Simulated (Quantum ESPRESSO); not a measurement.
# Monolayer T-PtSe2: surface electronic structure, part 6 of 6

Wanted: the bands by layer, the work function or ionisation potential, and valence spectra of monolayer T-PtSe2.

From the literature, measured:
- Band energy, conduction band minimum above the Fermi level, 1 ML: 0.24 eV (scanning tunnelling spectroscopy; MBE-grown monolayer islands on bilayer graphene; relative to Fermi level, set by substrate work function and charge transfer from graphene; average over islands). “Atomic-layer controlled THz Spintronic emission from Epitaxially grown Two dimensional PtSe2/ferromagnet heterostructures”, 2023, arxiv:2305.06895.
- Band energy, valence band maximum of the first layer, energy below the Fermi level: 1.47 eV (scanning tunnelling spectroscopy; MBE-grown first layer on HOPG; 77 K; Relative to the Fermi level, which depends on substrate and doping; not an intrinsic band energy). “Precise Layer-Dependent Electronic Structure of MBE-Grown PtSe2”, 2021, arxiv:2105.03334.
- Work function, average local work function of 1T domains: 4.94 eV (STM I(z) spectroscopy; 1T domains in patterned 1H/1T monolayer on Pt(111); Local work function from STM I(z) spectra, averaged over 1T domains of a patterned 1H/1T film on Pt(111), not a free-standing monolayer.). “Intrinsically patterned two-dimensional materials for selective adsorption of molecules and nanoclusters”, 2020, arxiv:2004.02433.

Quantum ESPRESSO 7.5; DFT, PBEsol, plane waves, ultrasoft GBRV pseudopotentials, scalar-relativistic (the session's first sound run).

So far, gap on the k-mesh (eV): step 3 (relaxation) 1.67; step 4 (self-consistent run) 1.39; step 7 (with spin–orbit coupling: self-consistent run) 1.27.

## (9) With spin–orbit coupling

Level of this step: DFT, PBEsol, plane waves, norm-conserving PseudoDojo pseudopotentials, with spin-orbit coupling (Quantum ESPRESSO).

The bands are solved at chosen points on the fixed potential.

File bands.in:

```
&control
  calculation = 'bands'
  prefix = 'pes'
  outdir = './tmp'
  pseudo_dir = './pp'
  verbosity = 'high'
/
&system
  ibrav = 0
  nat = 3
  ntyp = 2
  ecutwfc = 86.0
  ecutrho = 344.0
  occupations = 'smearing'
  nbnd = 66
  smearing = 'fd'
  degauss = 0.00147
  noncolin = .true.
  lspinorb = .true.
/
&electrons
  conv_thr = 1.8e-08
  mixing_beta = 0.3
  electron_maxstep = 120
  mixing_mode = 'local-TF'
  diago_full_acc = .true.
/
ATOMIC_SPECIES
Se 78.9710 Se.upf
Pt 195.0840 Pt.upf
CELL_PARAMETERS angstrom
 3.723999940 0.000000000 0.000000000
 -1.861999970 3.225077040 0.000000000
 0.000000000 0.000000000 17.531001550
ATOMIC_POSITIONS crystal
Se 0.333333330 0.666666670 0.572719090
Pt 0.000000000 0.000000000 0.500000000
Se 0.666666670 0.333333330 0.427280910
K_POINTS crystal
61
 0.33333333 0.33333333 0.00000000 1
 0.31666667 0.31666667 0.00000000 1
 0.30000000 0.30000000 0.00000000 1
 0.28333333 0.28333333 0.00000000 1
 0.26666667 0.26666667 0.00000000 1
 0.25000000 0.25000000 0.00000000 1
 ! [... 53 more points ...]
 0.34166667 0.31666667 0.00000000 1
 0.33333333 0.33333333 0.00000000 1
```

Started as:

```sh
OMP_NUM_THREADS=1 mpirun -n 4 pw.x -nk 4 -in bands.in > bands.out
```

The log of the run:

```text
[banner, memory and clock lines left out]
Program PWSCF v.7.5 starts

          URL

     Atomic positions and unit cell read from directory:
     ./tmp/pes.save/

     Message from routine setup:
     using ibrav=0 with symmetry is DISCOURAGED, use correct ibrav instead

     G-vector sticks info

     bravais-lattice index     =            0
     lattice parameter (alat)  =       7.0373  a.u.
     unit-cell volume          =    1420.8659 (a.u.)^3
     number of atoms/cell      =            3
     number of atomic types    =            2
     number of electrons       =        50.00
     number of Kohn-Sham states=           66
     kinetic-energy cutoff     =      86.0000  Ry
     charge density cutoff     =     344.0000  Ry
     Exchange-correlation= PBESOL
                           (   1   4  10   8   0   0   0)
     Non magnetic calculation with spin-orbit

     celldm(1)=   7.037340  celldm(2)=   0.000000  celldm(3)=   0.000000
     celldm(4)=   0.000000  celldm(5)=   0.000000  celldm(6)=   0.000000

     crystal axes: (cart. coord. in units of alat)
               a(1) = (   1.000000   0.000000   0.000000 )
               a(2) = (  -0.500000   0.866025   0.000000 )
               a(3) = (   0.000000   0.000000   4.707573 )

     reciprocal axes: (cart. coord. in units 2 pi/alat)
               b(1) = (  1.000000  0.577351 -0.000000 )
               b(2) = (  0.000000  1.154701  0.000000 )
               b(3) = (  0.000000 -0.000000  0.212424 )

     PseudoPot. # 1 for Se read from file:
     ./pp/Se.upf
     Pseudo is Norm-conserving + core correction, Zval = 16.0
     Generated using ONCVPSP code by D. R. Hamann
     Using radial grid of 1214 points, 10 beta functions with:
                l(1) =   0
                l(2) =   0
                l(3) =   1
                l(4) =   1
                l(5) =   1
                l(6) =   1
                l(7) =   2
                l(8) =   2
                l(9) =   2
               l(10) =   2

     PseudoPot. # 2 for Pt read from file:
     ./pp/Pt.upf
     Pseudo is Norm-conserving + core correction, Zval = 18.0
     Generated using ONCVPSP code by D. R. Hamann
     Using radial grid of 1358 points, 14 beta functions with:
                l(1) =   0
                l(2) =   0
                l(3) =   1
                l(4) =   1
                l(5) =   1
                l(6) =   1
                l(7) =   2
                l(8) =   2
                l(9) =   2
               l(10) =   2
               l(11) =   3
               l(12) =   3
               l(13) =   3
               l(14) =   3

     atomic species   valence    mass     pseudopotential
     Se               16.00    78.97100     Se( 1.00)
     Pt               18.00   195.08400     Pt( 1.00)

     12 Sym. Ops., with inversion, found

                                    s                        frac. trans.

      isym =  1     identity

 cryst.   s( 1) = (     1          0          0      )
                  (     0          1          0      )
                  (     0          0          1      )

 cart.    s( 1) = (  1.0000000 -0.0000000  0.0000000 )
                  (  0.0000000  1.0000000  0.0000000 )
                  (  0.0000000  0.0000000  1.0000000 )

      isym =  2     180 deg rotation - cart. axis [1,0,0]

 cryst.   s( 2) = (     1          0          0      )
                  (    -1         -1          0      )
                  (     0          0         -1      )

 cart.    s( 2) = (  1.0000000  0.0000000  0.0000000 )
                  (  0.0000000 -1.0000000  0.0000000 )
                  (  0.0000000  0.0000000 -1.0000000 )

      isym =  3     120 deg rotation - cryst. axis [0,0,1]

 cryst.   s( 3) = (     0          1          0      )
                  (    -1         -1          0      )
                  (     0          0          1      )

 cart.    s( 3) = ( -0.5000000 -0.8660258  0.0000000 )
                  (  0.8660250 -0.5000000  0.0000000 )
                  (  0.0000000  0.0000000  1.0000000 )

      isym =  4     120 deg rotation - cryst. axis [0,0,-1]

 cryst.   s( 4) = (    -1         -1          0      )
                  (     1          0          0      )
                  (     0          0          1      )

 cart.    s( 4) = ( -0.5000000  0.8660258  0.0000000 )
                  ( -0.8660250 -0.5000000  0.0000000 )
                  (  0.0000000  0.0000000  1.0000000 )

      isym =  5     180 deg rotation - cryst. axis [0,1,0]

 cryst.   s( 5) = (    -1         -1          0      )
[...]
cart.    s( 5) = ( -0.5000000 -0.8660258  0.0000000 )
[...]
isym =  6     180 deg rotation - cryst. axis [1,1,0]

 cryst.   s( 6) = (     0          1          0      )
[...]
cart.    s( 6) = ( -0.5000000  0.8660258  0.0000000 )
[...]
isym =  7     inversion

 cryst.   s( 7) = (    -1          0          0      )
[...]
cart.    s( 7) = ( -1.0000000  0.0000000  0.0000000 )
[...]
isym =  8     inv. 180 deg rotation - cart. axis [1,0,0]

 cryst.   s( 8) = (    -1          0          0      )
[...]
cart.    s( 8) = ( -1.0000000 -0.0000000  0.0000000 )
[...]
isym =  9     inv. 120 deg rotation - cryst. axis [0,0,1]

 cryst.   s( 9) = (     0         -1          0      )
[...]
cart.    s( 9) = (  0.5000000  0.8660258  0.0000000 )
[...]
isym = 10     inv. 120 deg rotation - cryst. axis [0,0,-1]

 cryst.   s(10) = (     1          1          0      )
[...]
cart.    s(10) = (  0.5000000 -0.8660258  0.0000000 )
[...]
isym = 11     inv. 180 deg rotation - cryst. axis [0,1,0]

 cryst.   s(11) = (     1          1          0      )
                  (     0         -1          0      )
                  (     0          0          1      )

 cart.    s(11) = (  0.5000000  0.8660258  0.0000000 )
                  (  0.8660250 -0.5000000  0.0000000 )
                  (  0.0000000  0.0000000  1.0000000 )

      isym = 12     inv. 180 deg rotation - cryst. axis [1,1,0]

 cryst.   s(12) = (     0         -1          0      )
                  (    -1          0          0      )
                  (     0          0          1      )

 cart.    s(12) = (  0.5000000 -0.8660258  0.0000000 )
                  ( -0.8660250 -0.5000000  0.0000000 )
                  (  0.0000000  0.0000000  1.0000000 )

   Cartesian axes

     site n.     atom                  positions (alat units)
         1        Se     tau(   1) = (  -0.0000000   0.5773500   2.6961169  )
[...]
k(    3) = (   0.3000000   0.5196155   0.0000000), wk =   0.0163934
        k(    4) = (   0.2833333   0.4907480   0.0000000), wk =   0.0163934
        k(    5) = (   0.2666667   0.4618804   0.0000000), wk =   0.0163934
        k(    6) = (   0.2500000   0.4330129   0.0000000), wk =   0.0163934
        k(    7) = (   0.2333333   0.4041454   0.0000000), wk =   0.0163934
        k(    8) = (   0.2166667   0.3752779   0.0000000), wk =   0.0163934
        k(    9) = (   0.2000000   0.3464103   0.0000000), wk =   0.0163934
        k(   10) = (   0.1833333   0.3175428   0.0000000), wk =   0.0163934
        k(   11) = (   0.1666667   0.2886753   0.0000000), wk =   0.0163934
        k(   12) = (   0.1500000   0.2598077   0.0000000), wk =   0.0163934
        k(   13) = (   0.1333333   0.2309402   0.0000000), wk =   0.0163934
        k(   14) = (   0.1166667   0.2020727   0.0000000), wk =   0.0163934
        k(   15) = (   0.1000000   0.1732052   0.0000000), wk =   0.0163934
        k(   16) = (   0.0833333   0.1443376   0.0000000), wk =   0.0163934
[...]
cryst. coord.
[...]
k(   54) = (   0.3916667   0.2166667   0.0000000), wk =   0.0163934
        k(   55) = (   0.3833333   0.2333333   0.0000000), wk =   0.0163934
        k(   56) = (   0.3750000   0.2500000   0.0000000), wk =   0.0163934
        k(   57) = (   0.3666667   0.2666667   0.0000000), wk =   0.0163934
        k(   58) = (   0.3583333   0.2833333   0.0000000), wk =   0.0163934
        k(   59) = (   0.3500000   0.3000000   0.0000000), wk =   0.0163934
        k(   60) = (   0.3416667   0.3166667   0.0000000), wk =   0.0163934
        k(   61) = (   0.3333333   0.3333333   0.0000000), wk =   0.0163934

     Dense  grid:   153009 G-vectors     FFT dimensions: (  45,  45, 200)

     Dynamical RAM for                 wfc:      38.54 MB

     Dynamical RAM for     wfc (w. buffer):      38.54 MB

     Dynamical RAM for           str. fact:       4.67 MB

     Dynamical RAM for           local pot:       0.00 MB

     Dynamical RAM for          nlocal pot:      37.96 MB

     Dynamical RAM for                qrad:      20.84 MB

     Dynamical RAM for          rho,v,vnew:      65.10 MB

     Dynamical RAM for           G-vectors:       9.92 MB

     Dynamical RAM for          h,s,v(r/c):       0.80 MB

     Dynamical RAM for          <psi|beta>:       0.26 MB

     Dynamical RAM for                 psi:      77.09 MB

     Dynamical RAM for                hpsi:      77.09 MB

     Dynamical RAM for      wfcinit/wfcrot:      57.91 MB

     The potential is recalculated from file :
     ./tmp/pes.save/charge-density

     Starting wfcs are   56 randomized atomic wfcs +   10 random wfcs

     Band Structure Calculation
     Davidson diagonalization with overlap

     Computing kpt #:     1  of    16 on this pool

     Computing kpt #:     2  of    16 on this pool

     Computing kpt #:     3  of    16 on this pool

     Computing kpt #:     4  of    16 on this pool

     Computing kpt #:     5  of    16 on this pool

     Computing kpt #:     6  of    16 on this pool

     Computing kpt #:     7  of    16 on this pool

     Computing kpt #:     8  of    16 on this pool

     Computing kpt #:     9  of    16 on this pool

     Computing kpt #:    10  of    16 on this pool

     Computing kpt #:    11  of    16 on this pool

     Computing kpt #:    12  of    16 on this pool

     Computing kpt #:    13  of    16 on this pool

     Computing kpt #:    14  of    16 on this pool

     Computing kpt #:    15  of    16 on this pool

     Computing kpt #:    16  of    16 on this pool

     ethr =  3.60E-11,  avg # of iterations = 59.7

     End of band structure calculation

          k = 0.3333 0.5774 0.0000 ( 19026 PWs)   bands (ev):

   -98.8872 -98.8872 -64.1806 -64.1806 -49.2044 -49.2044 -49.1351 -49.1351
   -48.3909 -48.3909 -48.3855 -48.3855 -48.3355 -48.3355 -48.3317 -48.3317
   -47.5067 -47.5067 -47.5059 -47.5059 -47.4611 -47.4611 -47.4597 -47.4597
   -47.4374 -47.4374 -47.4362 -47.4362 -12.9608 -12.9608 -12.8987 -12.8987
    -5.9399  -5.9399  -5.6929  -5.6929  -5.4993  -5.4993  -4.3226  -4.3226
    -3.8093  -3.8093  -3.1089  -3.1089  -2.7543  -2.7543  -1.4863  -1.4863
    -1.3495  -1.3495   1.4044   1.4044   1.4090   1.4090   5.7914   5.7914
     7.6720   7.6720   7.8923   7.8923   8.3793   8.3793   8.4760   8.4760
     9.0915   9.0915

          k = 0.3167 0.5485 0.0000 ( 19062 PWs)   bands (ev):

   -98.8872 -98.8872 -64.1806 -64.1806 -49.2044 -49.2044 -49.1351 -49.1351
   -48.3909 -48.3909 -48.3855 -48.3855 -48.3356 -48.3356 -48.3317 -48.3317
   -47.5067 -47.5067 -47.5059 -47.5059 -47.4611 -47.4611 -47.4597 -47.4597
   -47.4374 -47.4374 -47.4362 -47.4362 -12.9663 -12.9663 -12.9015 -12.9015
    -5.9913  -5.9913  -5.6626  -5.6626  -5.4556  -5.4556  -4.3263  -4.3263
    -3.8262  -3.8262  -3.0960  -3.0960  -2.7435  -2.7435  -1.5355  -1.5355
    -1.3016  -1.3016   1.3248   1.3248   1.5046   1.5046   5.7803   5.7803
     7.5097   7.5097   7.9588   7.9588   8.4204   8.4204   8.4990   8.4990
     8.9633   8.9633

          k = 0.3000 0.5196 0.0000 ( 19074 PWs)   bands (ev):

[...]
8.7979   8.7979

          k = 0.2833 0.4907 0.0000 ( 19088 PWs)   bands (ev):

[...]
8.6989   8.6989

          k = 0.2667 0.4619 0.0000 ( 19100 PWs)   bands (ev):

[...]
8.6604   8.6604

          k = 0.2500 0.4330 0.0000 ( 19112 PWs)   bands (ev):

[...]
8.6022   8.6022

          k = 0.2333 0.4041 0.0000 ( 19130 PWs)   bands (ev):

[...]
8.4460   8.4460

          k = 0.2167 0.3753 0.0000 ( 19150 PWs)   bands (ev):

[...]
8.3919   8.3919

          k = 0.2000 0.3464 0.0000 ( 19132 PWs)   bands (ev):

[...]
8.3941   8.3941

          k = 0.1833 0.3175 0.0000 ( 19137 PWs)   bands (ev):

[...]
8.3065   8.3065

          k = 0.1667 0.2887 0.0000 ( 19143 PWs)   bands (ev):

[...]
8.0539   8.0539

          k = 0.1500 0.2598 0.0000 ( 19161 PWs)   bands (ev):

[...]
7.8405   7.8405

          k = 0.1333 0.2309 0.0000 ( 19175 PWs)   bands (ev):

[...]
7.6901   7.6901

          k = 0.1167 0.2021 0.0000 ( 19163 PWs)   bands (ev):

[...]
7.5914   7.5914

          k = 0.1000 0.1732 0.0000 ( 19145 PWs)   bands (ev):

[...]
7.5221   7.5221

          k = 0.0833 0.1443 0.0000 ( 19135 PWs)   bands (ev):

[...]
7.4599   7.4599

[...]
8.6000   8.6000

          k = 0.4333 0.4041 0.0000 ( 19110 PWs)   bands (ev):

[...]
8.6567   8.6567

          k = 0.4250 0.4186 0.0000 ( 19112 PWs)   bands (ev):

[...]
8.7232   8.7232

          k = 0.4167 0.4330 0.0000 ( 19106 PWs)   bands (ev):

[...]
8.8007   8.8007

          k = 0.4083 0.4474 0.0000 ( 19098 PWs)   bands (ev):

[...]
8.8901   8.8901

          k = 0.4000 0.4619 0.0000 ( 19090 PWs)   bands (ev):

[...]
8.9911   8.9911

          k = 0.3917 0.4763 0.0000 ( 19090 PWs)   bands (ev):

[...]
9.0961   9.0961

          k = 0.3833 0.4907 0.0000 ( 19072 PWs)   bands (ev):

[...]
-47.4375 -47.4375 -47.4362 -47.4362 -12.9897 -12.9897 -12.9240 -12.9240
    -6.2667  -6.2667  -5.6095  -5.6095  -5.0620  -5.0620  -4.3145  -4.3145
    -3.9160  -3.9160  -3.0527  -3.0527  -2.7279  -2.7279  -1.6013  -1.6013
    -1.2855  -1.2855   1.3309   1.3309   1.6912   1.6912   5.5532   5.5532
     7.3333   7.3333   7.5612   7.5612   8.2708   8.2708   8.5152   8.5152
     9.1663   9.1663

          k = 0.3750 0.5052 0.0000 ( 19050 PWs)   bands (ev):

   -98.8872 -98.8872 -64.1806 -64.1806 -49.2043 -49.2043 -49.1351 -49.1351
   -48.3909 -48.3909 -48.3855 -48.3855 -48.3357 -48.3357 -48.3316 -48.3316
   -47.5069 -47.5069 -47.5058 -47.5058 -47.4611 -47.4611 -47.4597 -47.4597
[... further rows ...]
```

Wall time 7.6 min (4 MPI ranks of Intel Xeon 6975P-C (Granite Rapids), shared host).

Numbers from this step:

```yaml
gap_on_the_path: 1.243 eV
least_direct_gap_on_the_path: 1.382 eV
valence_top_on_path: 1.00e-4 eV
```

Electronic bands along the path, in eV, zero at the valence-band maximum; v1 is the highest filled band, c1 the lowest empty one:

```
point     v4     v3     v2     v1    c1    c2    c3    c4
    K  -1.19  -1.19  -1.05  -1.05  1.70  1.70  1.71  1.71
    Γ  -0.36  -0.36   0.00   0.00  2.87  2.87  2.95  2.95
    M  -1.88  -1.88  -1.48  -1.48  2.32  2.32  2.67  2.67
    K  -1.19  -1.19  -1.05  -1.05  1.70  1.70  1.71  1.71
```

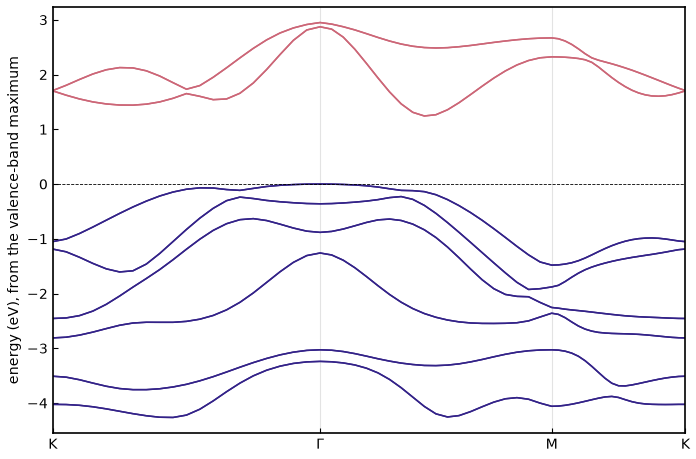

Electronic bands along the path; lines of filled and empty bands in two colours.

On this path the gap is indirect, 1.24 eV, with the valence top at Γ and the conduction bottom between Γ and M. The least direct gap is 1.38 eV.

## (10) Outcome

```yaml
ionisation_potential: 5.72 eV
electron_affinity_kohn_sham: 4.37 eV
```

In words: The valence top of monolayer T-PtSe2 lies 5.72 eV below the vacuum and the lowest empty level 4.37 eV without spin–orbit coupling (5.61 and 4.36 eV with it). The gap on the path is indirect, from a point between K and Γ to a point between Γ and M; with spin–orbit coupling it is indirect, from Γ to a point between Γ and M, 1.24 eV. No difference from the measured values is worked out, since they weren't matched one to one with these outputs. The in-plane lattice is the parent's, not this functional's own, and band edges are sensitive to such strain. Where the k-mesh misses a band edge that the path finds, ionisation potential and affinity are moved to the path's edges (steps: bands potential and soc potential). The affinity uses the Kohn–Sham gap, which is too small, so the true affinity is lower and the true ionisation potential usually higher.

[Logs are printed without paths, hosts, clocks, repeated set-up lines and the standing remarks that a program may print on its own settings, such as how far it seeks lower states.]

[Hosts, paths, dates, database ids (printed as entryN), source tags and the programs' standing remarks are cut or masked in the printed files.]

[Maps of the electrostatic potential energy from the unnamed code leave out the sawtooth potential of an applied field or a dipole correction, so their vacuum need not be flat; work functions include it.]
